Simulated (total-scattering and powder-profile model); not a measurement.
# Small-angle scattering by a nanoparticle of Co₂N

A sphere 1.6 nm across, with 223 atoms, was cut from crystalline Co₂N, and its scattering of X-rays was summed over all pairs of atoms. It lies in vacuum.

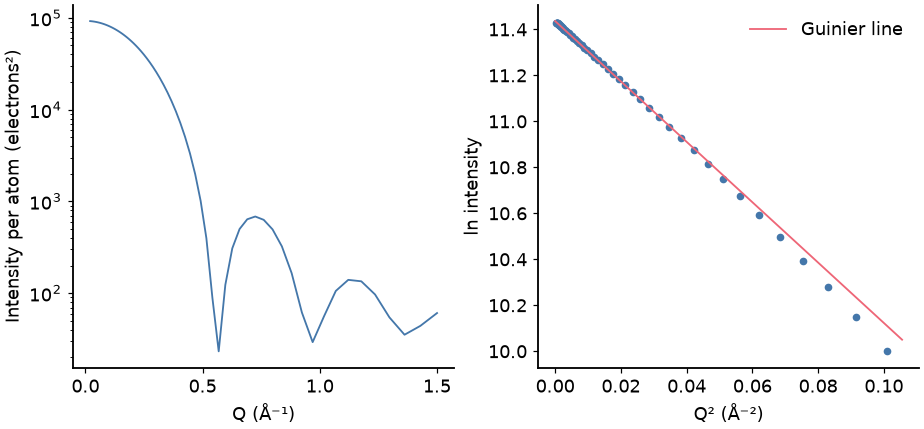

At small Q the intensity follows exp(−Q²R_g²/3). The slope of ln I against Q² is −13.1 Å², so R_g = √(3 × 13.1) = 6.3 Å; the atoms' positions give 6.2 Å. For a smooth sphere R_g = √(3/5) R, 6.2 Å for the radius of 8 Å. The first minimum, at 0.57 Å⁻¹, tells the size too: a sphere has it where QR = 4.49, so R = 7.9 Å.

Values given without a source come from calculations.

Measured cost of a run of the study that this comes from (pymatgen, X-ray powder pattern, Co2N): 1.4 s on 1 thread of Arm Neoverse V1, shared host.
